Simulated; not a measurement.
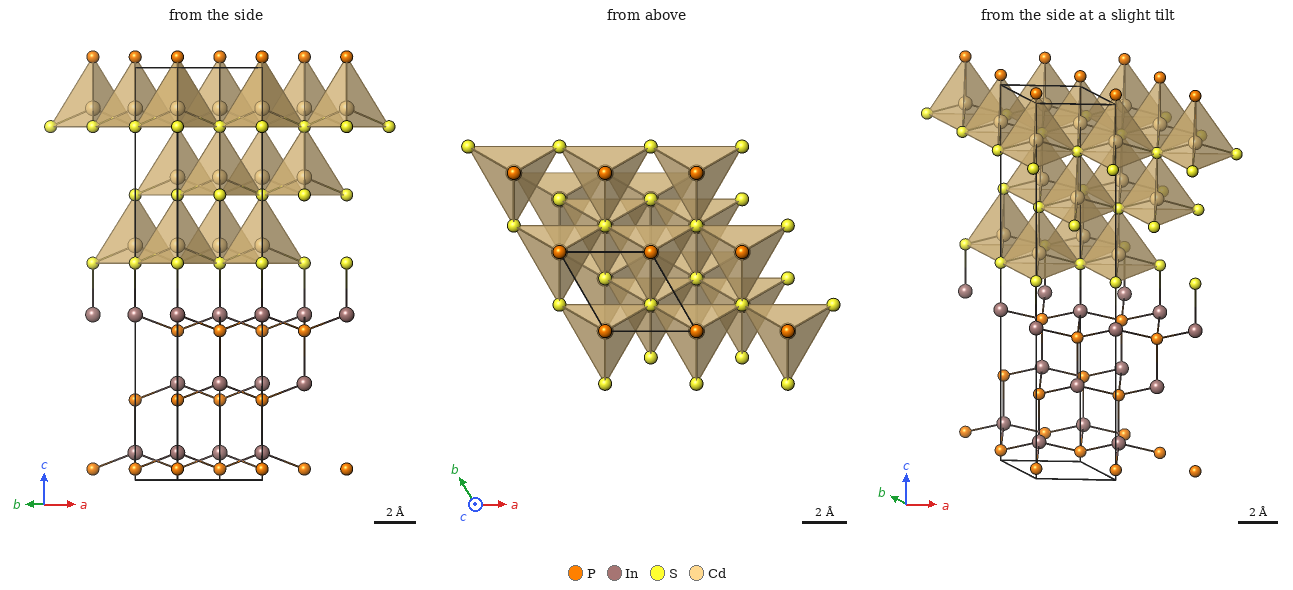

A polyhedral picture of a periodic stack of two materials, seen from the side, from above and from the side at a slight tilt; the box is the simulation cell in a reduced setting, and 2×2 cells are drawn in the plane (a layer on the cell's face shows at both ends).

### What is joined to what, and on which faces?

InP (1 1 1) (F-43m, 6 atoms) and CdS (1 1 1) (F-43m, 6 atoms).

### Give the in-plane cell and the period of the stack.

The in-plane vectors are 4.16 and 4.16 Å long, those of InP, to which CdS is strained; the stack repeats after 20.2 Å.

The atoms and the stacking vector were relaxed with DFT PBEsol, scalar-relativistic, plane waves, PAW, the in-plane cell held. The two parents, named as they started, are listed structures, not always the stable forms, and thin layers can change their stacking on relaxation.

Run time: the PBEsol cell relaxation behind this (12 atoms in its input) needed 12 min of wall time on one thread (processor not recorded). The program was a development build.
